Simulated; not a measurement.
## Sc_Ca (0) in a 54-atom cell of CaO (Fm-3m)

Wanted: the geometry of Sc_Ca at charge 0 in CaO (Fm-3m), and the states that it brings. We take a cell of 54 host atoms with 1 Ca taken out and 1 Sc put in.

Program: an electronic-structure code. Level of theory: plane-wave PAW DFT, r2SCAN; relaxation and single points of a defect supercell. Results are calculated unless marked as measured.

**1. The starting structure**

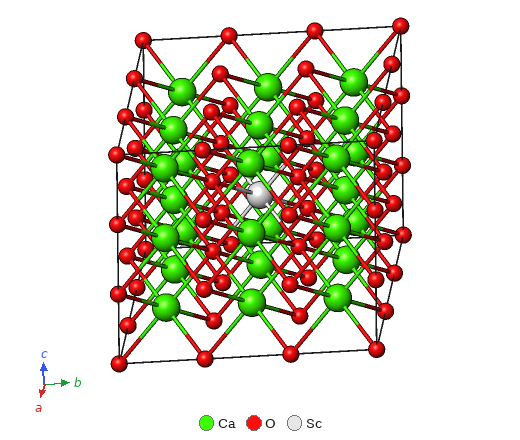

Start, viewed slightly off an axis; calcium green, oxygen red, scandium white. Bonds to atoms that aren't drawn are left out. Some periodic images of atoms are drawn too.

The cell holds 54 atoms: 26 Ca, 27 O and 1 Sc. Its edges and angles: a = 10.173 Å, b = 10.173 Å, c = 10.173 Å, α = 60.0°, β = 60.0°, γ = 60.0°. It derives from CaO (space group Fm-3m). Nearest the centre at fractional (0.667, 0.667, 0.333): Sc51 at 0.00 Å, O28 at 2.40 Å, O44 at 2.40 Å, O32 at 2.40 Å, O34 at 2.40 Å, O46 at 2.40 Å, O50 at 2.40 Å, Ca21 at 3.39 Å.

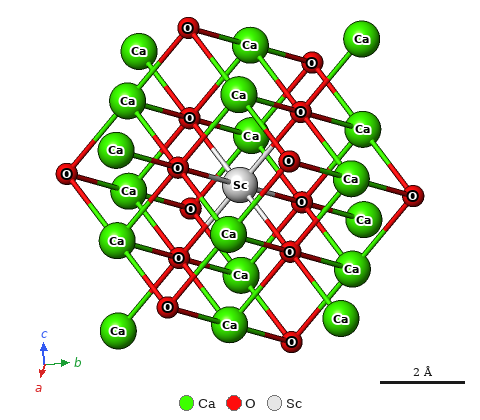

The atoms within 5 Å of the centre.

The host's dielectric constants go in as inputs: 3.85 for the electrons alone, 16.67 with the ions, computed on the host (DFPT, PBEsol, on the r2SCAN cell), and a cell off the functional's own equilibrium shifts the ionic part.

The cell's shortest repeat is 10.2 Å.

Spin is on, and the cell's moment is fixed at 1 μB.

**2. Relaxation, r2SCAN**

Random displacements of about 0.05 Å break the site symmetry at the start, so that the relaxation can reach a distorted minimum if there is one. Forces are taken at one point at (¼, ¼, ¼). The electron count is odd, so at least one spin is unpaired; this run locks the moment at 1 μB.

Contents of q0_M1.relax/input.yaml:

```yaml
crystal:
  lattice:
    - [0.0, 7.19307716, 7.19307716]
    - [7.19307716, 0.0, 7.19307716]
    - [7.19307716, 7.19307716, 0.0]
  atoms:
    - { symbol: Ca, position: [0.0, 0.0, 0.0] }
    - { symbol: O, position: [0.16666667, 0.16666667, 0.16666667] }
    - { symbol: Ca, position: [0.0, 0.0, 0.33333333] }
    - { symbol: O, position: [0.16666667, 0.16666667, 0.5] }
    - { symbol: Ca, position: [0.0, 0.0, 0.66666667] }
    - { symbol: O, position: [0.16666667, 0.16666667, 0.83333333] }
    - { symbol: Ca, position: [0.0, 0.33333333, 0.0] }
    - { symbol: O, position: [0.16666667, 0.5, 0.16666667] }
    - { symbol: Ca, position: [0.0, 0.33333333, 0.33333333] }
    - { symbol: O, position: [0.16666667, 0.5, 0.5] }
    - { symbol: Ca, position: [0.0, 0.33333333, 0.66666667] }
    - { symbol: O, position: [0.16666667, 0.5, 0.83333333] }
    - { symbol: Ca, position: [0.0, 0.66666667, 0.0] }
    - { symbol: O, position: [0.16666667, 0.83333333, 0.16666667] }
    - { symbol: Ca, position: [0.0, 0.66666667, 0.33333333] }
    - { symbol: O, position: [0.16666667, 0.83333333, 0.5] }
    - { symbol: Ca, position: [0.0, 0.66666667, 0.66666667] }
    - { symbol: O, position: [0.16666667, 0.83333333, 0.83333333] }
    - { symbol: Ca, position: [0.33333333, 0.0, 0.0] }
    - { symbol: O, position: [0.5, 0.16666667, 0.16666667] }
    - { symbol: Ca, position: [0.33333333, 0.0, 0.33333333] }
    - { symbol: O, position: [0.5, 0.16666667, 0.5] }
    - { symbol: Ca, position: [0.33333333, 0.0, 0.66666667] }
    - { symbol: O, position: [0.5, 0.16666667, 0.83333333] }
    - { symbol: Ca, position: [0.33333333, 0.33333333, 0.0] }
    - { symbol: O, position: [0.5, 0.5, 0.16666667] }
    - { symbol: Ca, position: [0.33333333, 0.33333333, 0.33333333] }
    - { symbol: O, position: [0.5, 0.5, 0.5] }
    - { symbol: Ca, position: [0.33333333, 0.33333333, 0.66666667] }
    - { symbol: O, position: [0.5, 0.5, 0.83333333] }
    - { symbol: Ca, position: [0.33333333, 0.66666667, 0.0] }
    - { symbol: O, position: [0.5, 0.83333333, 0.16666667] }
    - { symbol: Ca, position: [0.33333333, 0.66666667, 0.33333333] }
    - { symbol: O, position: [0.5, 0.83333333, 0.5] }
    - { symbol: Ca, position: [0.33333333, 0.66666667, 0.66666667] }
    - { symbol: O, position: [0.5, 0.83333333, 0.83333333] }
    - { symbol: Ca, position: [0.66666667, 0.0, 0.0] }
    - { symbol: O, position: [0.83333333, 0.16666667, 0.16666667] }
    - { symbol: Ca, position: [0.66666667, 0.0, 0.33333333] }
    - { symbol: O, position: [0.83333333, 0.16666667, 0.5] }
    - { symbol: Ca, position: [0.66666667, 0.0, 0.66666667] }
    - { symbol: O, position: [0.83333333, 0.16666667, 0.83333333] }
    - { symbol: Ca, position: [0.66666667, 0.33333333, 0.0] }
    - { symbol: O, position: [0.83333333, 0.5, 0.16666667] }
    - { symbol: Ca, position: [0.66666667, 0.33333333, 0.33333333] }
    - { symbol: O, position: [0.83333333, 0.5, 0.5] }
    - { symbol: Ca, position: [0.66666667, 0.33333333, 0.66666667] }
    - { symbol: O, position: [0.83333333, 0.5, 0.83333333] }
    - { symbol: Ca, position: [0.66666667, 0.66666667, 0.0] }
    - { symbol: O, position: [0.83333333, 0.83333333, 0.16666667] }
    - { symbol: Sc, position: [0.66666667, 0.66666667, 0.33333333], spin: 1.0 }
    - { symbol: O, position: [0.83333333, 0.83333333, 0.5] }
    - { symbol: Ca, position: [0.66666667, 0.66666667, 0.66666667] }
    - { symbol: O, position: [0.83333333, 0.83333333, 0.83333333] }
  host:
    repeats: [3, 3, 3]
    atoms:
      - { symbol: Ca, position: [0.0, 0.0, 0.0] }
      - { symbol: O, position: [0.5, 0.5, 0.5] }
basis:
  ecutwfc: 500
  xc_grid: 2
hamiltonian:
  xc: r2scan
  pseudopotentials: { kind: paw, paw: { folder: soft_1 } }
kpoints:
  mp_grid: { grid: [1, 1, 1], shift: [0.25, 0.25, 0.25] }
magnetization:
  spin_polarized: true
  initial_magnetization: 1
  spin_locking: { lock_magnetization: hard }
scf:
  occupations: { method: fixed }
  max_iter: 80
output:
  forces: true
  charged_corrections:
    epsilon: 3.85
    static_epsilon: 16.67
    defect_position: [0.666667, 0.666667, 0.333333]
relax:
  f_tol: 0.02
  max_steps: 80
  random_displacement: { amplitude: 0.05, seed: 5619 }
checkpoint:
  write: "../q0_M1.relax.run"
  compress: false
  write_wavefunctions: true
  write_every: 100000
```

The run is started by

```console
$ dft run input.yaml --threads 4 --pin off --max-ram 15073MiB --backend cpu --events-out ev --progress --plain --runs-dir out
```

Numbers of over 12 decimals in the logs are rounded to 6 here.

The log of the run:

```text
[... repeated set-up lines and file paths are left out, and long positions are rounded to six places ...]
Warning: This run holds its total moment fixed (magnetization.spin_locking.lock_magnetization: hard) and mixes its density by anderson or broyden (scf.mixing.algorithm, typed or taken by auto). [...]
Engine: dft, x86_64-unknown-linux-gnu
Pseudopotentials: kind: paw
Pseudopotential: Ca, paw, valence charge 10, recommended cutoff 500 eV (meta_gga), soft_1/Ca.paw
Pseudopotential: O, paw, valence charge 6, recommended cutoff 500 eV (meta_gga), soft_1/O.paw
Pseudopotential: Sc, paw, valence charge 11, recommended cutoff 500 eV (meta_gga), soft_1/Sc.paw
Functional definition: r2SCAN
  parameter k0 = 0.174
  parameter k1 = 0.065
  parameter a1 = 4.9479
  exchange = r2scan_x(k0 = k0, k1 = k1, a1 = a1)
  correlation = r2scan_c
Crystal: 54 atoms, lattice volume = 744.345 Å³
Basis set: ecut = 500 eV, 18883 PW (Γ), exchange–correlation on 150×150×150 points (8 copies of the dense FFT grid, shifted against one another)
Bands: 271, of which v1, the nominal top of the filled ones, is band 217 counted from 1 (216 counted from 0)
Symmetry: 1 space group operations
k-points: 1
Non-local potential: Ca, projectors of the file, l = 0: 3, l = 1: 2, l = 2: 2
Non-local potential: O, projectors of the file, l = 0: 2, l = 1: 2, l = 2: 1
Non-local potential: Sc, projectors of the file, l = 0: 3, l = 1: 2, l = 2: 3, l = 3: 1
PAW form: soft (Blöchl's): semilocal exchange-correlation on the pseudo side does not see the compensation charge
PAW frozen core: Ca, regenerated for the run's functional (the file was generated under x = pbe(κ = 0.804, μ = 0.219515), c = pbe(β = 0.066725))
PAW frozen core: O, regenerated for the run's functional (the file was generated under x = pbe(κ = 0.804, μ = 0.219515), c = pbe(β = 0.066725))
PAW frozen core: Sc, regenerated for the run's functional (the file was generated under x = pbe(κ = 0.804, μ = 0.219515), c = pbe(β = 0.066725))
PAW one-centre angular grid: Ca, 302 points (default); XC on 160 Gauss nodes
PAW one-centre angular grid: O, 302 points (default); XC on 160 Gauss nodes
PAW one-centre angular grid: Sc, 590 points (default); XC on 224 Gauss nodes
Initial density: superposition of atomic densities (chi_scale 0.1, normalization cell, long waves kept (reshape's long-wave potential 0.08 eV rms))
Starting moments: Σ|m| = 1 μB on 1 of 54 sites
Initial wavefunctions: pseudopotential atomic-orbital guess
Functional: x = r2scan, c = r2scan; τ floored in thin density (d = 2e-4 eV/Å³)
SCF iter   1: F=—  HF=-64961.846182 eV  |F-HF|=—  |Δ(HF+E_count)|=         —  Δρ=4.53e-2 (↑4.53e-2 ↓4.37e-2)  dr2=5.35e1  dr2_τ=3.21e-1  dr2_m=5.22e-1  M=1.000 μB ∫|m|=1.120 μB  β_m=1.20  ethr=3.10e-3  ⟨swp⟩=6.0  Hψ=2541  notcnv=0  defer=106
preconditioner: auto → Resta (q_TF=auto, 2.493 Å⁻¹)  ε∞=3.1  [insulator: Δε(μ)=0.029 eV  Ē_g=17.995 eV  n_scr=180 (ndim 8)  ℏωp=26.3 eV  f_vac=0.000  ε∞_Penn≈3.1]
spin=Collinear: Resta preconditioning applied to the charge; magnetization (m = ρ↑ − ρ↓) channel mixes plain (no charge-response kernel on spin).
SCF iter   2: F=—  HF=-64955.929164 eV  |F-HF|=—  |Δ(HF+E_count)|=    5.92e0  Δρ=1.92e-2 (↑1.91e-2 ↓1.92e-2)  dr2=1.16e1  dr2_τ=2.11e-1  dr2_m=7.02e-2  M=1.000 μB ∫|m|=1.180 μB  β_m=1.20  ethr=3.10e-3  ⟨swp⟩=5.0  Hψ=1304  notcnv=0  defer=105  κ⁻¹=1.0e0(r=1)
SCF iter   3: F=—  HF=-64955.966941 eV  |F-HF|=—  |Δ(HF+E_count)|=   3.78e-2  Δρ=1.33e-2 (↑1.33e-2 ↓1.19e-2)  dr2=4.88e0  dr2_τ=5.66e-2  dr2_m=3.71e-2  M=1.000 μB ∫|m|=1.158 μB  β_m=1.20  ethr=2.67e-3  ⟨swp⟩=5.0  Hψ=1021  notcnv=0  defer=102  κ⁻¹=6.6e-2(r=2)
SCF iter   4: F=—  HF=-64956.720527 eV  |F-HF|=—  |Δ(HF+E_count)|=   7.54e-1  Δρ=8.13e-3 (↑7.27e-3 ↓8.13e-3)  dr2=1.72e0  dr2_τ=2.02e-2  dr2_m=2.21e-2  M=1.000 μB ∫|m|=1.114 μB  β_m=1.20  ethr=1.13e-3  ⟨swp⟩=4.0  Hψ=974  notcnv=0  defer=104  κ⁻¹=2.9e-2(r=3)
SCF iter   5: F=—  HF=-64957.323304 eV  |F-HF|=—  |Δ(HF+E_count)|=   6.03e-1  Δρ=4.06e-3 (↑4.06e-3 ↓3.35e-3)  dr2=3.42e-1  dr2_τ=6.08e-3  dr2_m=9.70e-3  M=1.000 μB ∫|m|=1.098 μB  β_m=1.20  ethr=3.98e-4  ⟨swp⟩=4.0  Hψ=1040  notcnv=0  defer=104  κ⁻¹=3.9e-3(r=4)
SCF iter   6: F=—  HF=-64957.362239 eV  |F-HF|=—  |Δ(HF+E_count)|=   3.89e-2  Δρ=2.21e-3 (↑2.21e-3 ↓2.16e-3)  dr2=9.13e-2  dr2_τ=1.95e-3  dr2_m=4.14e-4  M=1.000 μB ∫|m|=1.108 μB  β_m=1.20  ethr=7.89e-5  ⟨swp⟩=4.5  Hψ=900  notcnv=0  defer=105  κ⁻¹=9.6e-4(r=5)
SCF iter   7: F=—  HF=-64957.383475 eV  |F-HF|=—  |Δ(HF+E_count)|=   2.12e-2  Δρ=1.21e-3 (↑1.21e-3 ↓8.43e-4)  dr2=2.81e-2  dr2_τ=4.47e-4  dr2_m=1.05e-3  M=1.000 μB ∫|m|=1.110 μB  β_m=1.20  ethr=2.11e-5  ⟨swp⟩=5.0  Hψ=902  notcnv=0  defer=105  κ⁻¹=1.3e-4(r=6)
SCF iter   8: F=—  HF=-64957.385927 eV  |F-HF|=—  |Δ(HF+E_count)|=   2.45e-3  Δρ=5.55e-4 (↑5.55e-4 ↓3.85e-4)  dr2=3.28e-3  dr2_τ=5.61e-5  dr2_m=1.89e-4  M=1.000 μB ∫|m|=1.104 μB  β_m=1.20  ethr=6.49e-6  ⟨swp⟩=5.0  Hψ=964  notcnv=0  defer=105  κ⁻¹=6.7e-5(r=7)
SCF iter   9: F=—  HF=-64957.388952 eV  |F-HF|=—  |Δ(HF+E_count)|=   3.02e-3  Δρ=4.70e-4 (↑4.70e-4 ↓2.99e-4)  dr2=2.20e-3  dr2_τ=2.28e-5  dr2_m=6.24e-5  M=1.000 μB ∫|m|=1.104 μB  β_m=1.20  ethr=7.57e-7  ⟨swp⟩=3.0  Hψ=1000  notcnv=0  defer=105  κ⁻¹=3.1e-6(r=8)
[...]
relax step   9: F+E_penalty+E_count = -64958.36390220 eV  Δ(F+E_penalty+E_count) = -8.385e-4 eV  max|allowed force component| = 2.417e-2 eV/Å  Δτ_max = 0.0065 Å  (13 SCF iters, accepted)
relax step  10: F+E_penalty+E_count = -64958.36487534 eV  Δ(F+E_penalty+E_count) = -9.731e-4 eV  max|allowed force component| = 2.296e-2 eV/Å  Δτ_max = 0.0106 Å  (13 SCF iters, accepted)
relax step  11: F+E_penalty+E_count = -64958.36544162 eV  Δ(F+E_penalty+E_count) = -5.663e-4 eV  max|allowed force component| = 2.061e-2 eV/Å  Δτ_max = 0.0128 Å  (12 SCF iters, dr2 threshold 4.75e-7 eV, accepted)
relax step  12: F+E_penalty+E_count = -64958.36603748 eV  Δ(F+E_penalty+E_count) = -5.959e-4 eV  max|allowed force component| = 1.631e-2 eV/Å  Δτ_max = 0.0035 Å  (12 SCF iters, accepted)
relax step  13: F+E_penalty+E_count = -64958.36632511 eV  Δ(F+E_penalty+E_count) = -2.876e-4 eV  max|allowed force component| = 1.138e-2 eV/Å  Δτ_max = 0.0053 Å  (12 SCF iters, accepted)
[...]
relax step  14: F+E_penalty+E_count = -64958.36641598 eV  Δ(F+E_penalty+E_count) = -9.087e-5 eV  max|allowed force component| = 6.609e-3 eV/Å  Δτ_max = 0.0032 Å  (10 SCF iters, accepted)
NSCF: frozen V_eff on 1 k-points
the band table was solved once a step of the walk had ended and its energy, with any forces and stress, was formed, with the checks that follow a solve (2517 applications of the Hamiltonian). They found nothing against the state; [...]
iter 1 solved again at ethr=1.00e-12 eV; its pass at ethr=3.10e-3 eV (dr2=1.75e-9 eV) is discarded
SCF iter   1: F=—  HF=-64958.366416 eV  |F-HF|=—  |Δ(HF+E_count)|=         —  Δρ=4.09e-7 (↑4.09e-7 ↓2.45e-7)  dr2=1.73e-9  dr2_τ=4.65e-11  dr2_m=3.35e-10  M=1.000 μB ∫|m|=1.119 μB  β_m=1.20  ethr=1.00e-12  ⟨swp⟩=2.0  Hψ=1936  notcnv=0
SCF iter   2: F=-64958.366416 eV  HF=-64958.366416 eV  |F-HF|=4.37e-11  |Δ(HF+E_count)|=   1.32e-9  Δρ=4.14e-7 (↑4.14e-7 ↓1.90e-7)  dr2=2.17e-9  dr2_τ=2.34e-11  dr2_m=1.36e-10  M=1.000 μB ∫|m|=1.119 μB  ethr=1.00e-12  ⟨swp⟩=3.0  Hψ=954  notcnv=0
SCF 15 converged in 2 iterations: F = -64958.366416 eV  dr2 = 2.17e-9
NSCF: frozen V_eff on 1 k-points
the band table was solved once a step of the walk had ended and its energy, with any forces and stress, was formed, with the checks that follow a solve (1742 applications of the Hamiltonian). They found nothing against the state; [...]
SCF converged after 2 iterations
Stability not checked: this state was not tested for a lower state beside it, because the mixer in use, unlike msr1, does not test its closes by its own steps (another_mixer; see scf.mixing.algorithm and scf.lower_state_search)
Magnetization: 1.0000 μB (217.0000 up, 216.0000 down)
Absolute magnetization: 1.1191 μB (∫|ρ↑−ρ↓|, with the PAW one-centre terms)
Spin contamination: 0.0013 ħ² per cell (⟨S²⟩ above its minimum at these occupations)
Per-site moments (μB) at R_I (Å): [(0.00536165, 0.982375), (-0.00114721, 0.986246), (0.0059109, 0.987094), [... 51 left out ...]
Free energy (F): -64958.366416 eV
Harris-Foulkes:  -64958.366416 eV  (|F-HF|=4.37e-11)
Internal energy: -64958.366416 eV  (E = F + TS)
E sigma→0 (E₀):  -64958.366416 eV
Fermi energy:    11.806486 (↑ 11.806486, ↓ 7.348307) eV
--- Per-component energies (eV) ---
  E_band       = -3096.594018
  E_kinetic    = 11471.217270
  E_local      = -24190.293468  (includes V_loc(G=0)·N_el)
  E_nonlocal   = 3865.333916
  E_hartree    = 8058.603240
  E_xc         = -5358.040494
  E_vxc        = -7628.988153  (∫ρ·V_xc dr)
  E_paw        = -28093.490671  (= ΣΔE_a)
  E_vpaw       = -3200.530324  (= ΣTr[D̂ρ^β])
  E_aug_tail   = 0.007188  (compensation charges beyond the density's cutoff)
  E_vtau       = 469.453127  (kinetic-family band-sum trace: ∫τ·v_τ [+ j·A + Jᵃ·Aᵃ] dr)
  E_ewald      = -30704.865191
  E_core_change = -6.838206  (= ΣΔE_core)
  E_smearing   = -0.000000  (= −TS)
  E_closure    = -0.000000  (closes the sum)
  Σ components = -64958.366416   (vs F -64958.366416, Δ=0.00e0)
--- Forces (eV/Å), atoms counted from 1 ---
  atom   1  Ca     0.00279215    -0.00129460    -0.00050727
  atom   2  O     -0.00070229    -0.00435515    -0.00034052
  [... 25 atoms left out ...]
  atom  28  O      0.00335163    -0.00313724    -0.00444549
  [... 3 atoms left out ...]
  atom  32  O     -0.00004634    -0.00130481    -0.00339407
  atom  33  Ca     0.00052229    -0.00280087    -0.00166807
  atom  34  O      0.00665249     0.00028930    -0.00301761
  atom  35  Ca     0.00040956    -0.00118729    -0.00172412
  [... 8 atoms left out ...]
  atom  44  O     -0.00315435    -0.00107111    -0.00001705
  atom  45  Ca    -0.00145926     0.00080571    -0.00210711
  atom  46  O     -0.00068685    -0.00019460     0.00250883
  [... 3 atoms left out ...]
  atom  50  O     -0.00226670     0.00229391     0.00049342
  atom  51  Sc     0.00111296     0.00270205     0.00199221
  [... 3 atoms left out ...]
  max |Σ_I F_I| component: 7.58e-2 eV/Å
--- Band table (eV) ---
  k-point 0 ↑: bands = ["-41.4138", "-31.6930", "-31.6858", "-31.5766", [... 263 left out ...] "15.6406", "15.7758", "15.8267", "15.8293"]
  k-point 0 ↓: bands = ["-41.0715", "-31.6846", "-31.6780", "-31.5591", [... 263 left out ...] "15.6759", "15.8060", "15.8518", "15.8623"]
--- Relaxed structure (14 steps of the walk, 14 accepted, 0 SCFs on fresh bases) ---
  F+E_penalty+E_count = -64958.36641598 eV   max|allowed force component| = 6.609e-3 eV/Å
  atoms:
    - { symbol: Ca, position: [0.000293, 0.001065, -0.000298] }
    - { symbol: O, position: [0.165893, 0.166588, 0.166475] }
    [... 25 atoms left out ...]
    - { symbol: O, position: [0.511867, 0.512450, 0.487421] }
    [... 3 atoms left out ...]
    - { symbol: O, position: [0.506201, 0.825707, 0.174807] }
    - { symbol: Ca, position: [0.332935, 0.667414, 0.333339] }
    - { symbol: O, position: [0.506833, 0.826185, 0.492887] }
    - { symbol: Ca, position: [0.333537, 0.667208, 0.666441] }
    [... 8 atoms left out ...]
    - { symbol: O, position: [0.824858, 0.506931, 0.174908] }
    - { symbol: Ca, position: [0.666657, 0.333667, 0.333281] }
    - { symbol: O, position: [0.825429, 0.507420, 0.493089] }
    [... 3 atoms left out ...]
    - { symbol: O, position: [0.819837, 0.820745, 0.180361] }
    - { symbol: Sc, position: [0.665824, 0.666564, 0.333893] }
    [... 3 atoms left out ...]
```

It took 9.4 min on 4 threads of Intel Xeon Platinum 8259CL at 2.50GHz (Skylake/Cascade Lake), shared host; peak memory 3.3 GiB.

Step by step:

```csv
step,energy less that of the first step (eV),largest force component (eV/Å)
1,0.0000,0.9695
2,-0.0772,1.1652
3,-0.9268,0.1773
4,-0.9415,0.1177
5,-0.9488,0.0578
6,-0.9515,0.0656
7,-0.9539,0.0327
8,-0.9557,0.0213
9,-0.9566,0.0242
10,-0.9575,0.0230
11,-0.9581,0.0206
12,-0.9587,0.0163
13,-0.9590,0.0114
14,-0.9591,0.0066
```

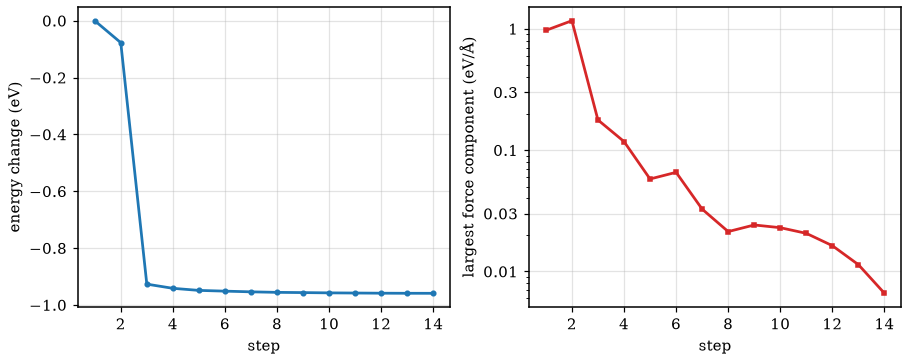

Energy and largest force along the relaxation.

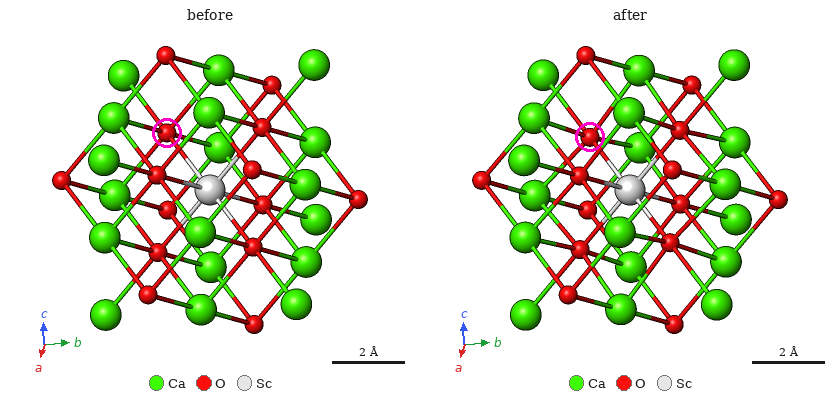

Before and after: the atoms that start within 5 Å of the centre. O28, which moves most, is ringed if it is among them.

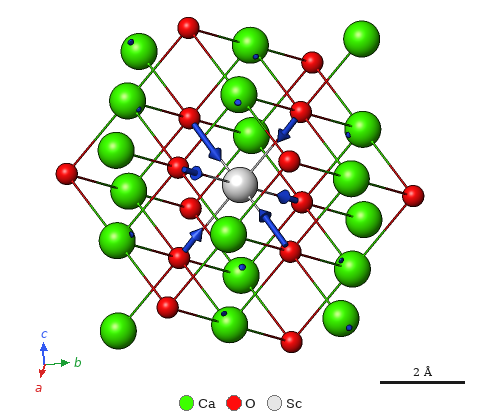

Displacements in the relaxation from the typed sites near the centre, exaggerated, the mean shift taken out; the longest in the cell stands for 0.18 Å.

The atoms that moved most (Å, from the sites as typed, ahead of the random displacement, the mean shift of all atoms taken out):

```csv
atom,dx,dy,dz,length
O28,-0.005,-0.003,0.182,0.182
O50,0.004,0.003,-0.181,0.181
O34,-0.106,0.000,0.005,0.106
O44,0.105,0.000,-0.004,0.106
O32,0.000,0.105,-0.003,0.105
O46,0.000,-0.105,0.003,0.105
Ca53,-0.011,-0.012,-0.004,0.017
Ca1,0.002,0.002,0.017,0.017
```

The largest force component ends at 0.0066 eV/Å, within the tolerance of 0.02 eV/Å. The energy fell by 0.96 eV, counted from the randomly displaced start.

Neighbours of Sc51 at the end:

```csv
atom,distance (Å)
O28,2.216
O50,2.217
O34,2.292
O44,2.292
O32,2.293
O46,2.293
Ca49,3.374
Ca53,3.374
Ca9,3.376
Ca21,3.376
Ca37,3.381
Ca47,3.381
Ca13,3.381
Ca35,3.382
Ca33,3.385
Ca45,3.385
```

(Part 1 of 2 ends here.)

[Logs are printed without paths, hosts, clocks, repeated set-up lines and the standing remarks that a program may print on its own settings, such as how far it seeks lower states.]

[Hosts, paths, dates, database ids (printed as entryN), source tags and the programs' standing remarks are cut or masked in the printed files.]

[A defect's name tells the site on which it was built; relaxed atoms can leave that site.]

[For some hosts the program warned that the k-mesh of the response run may be too coarse for force constants and the static dielectric constant; such warnings are not shown here.]
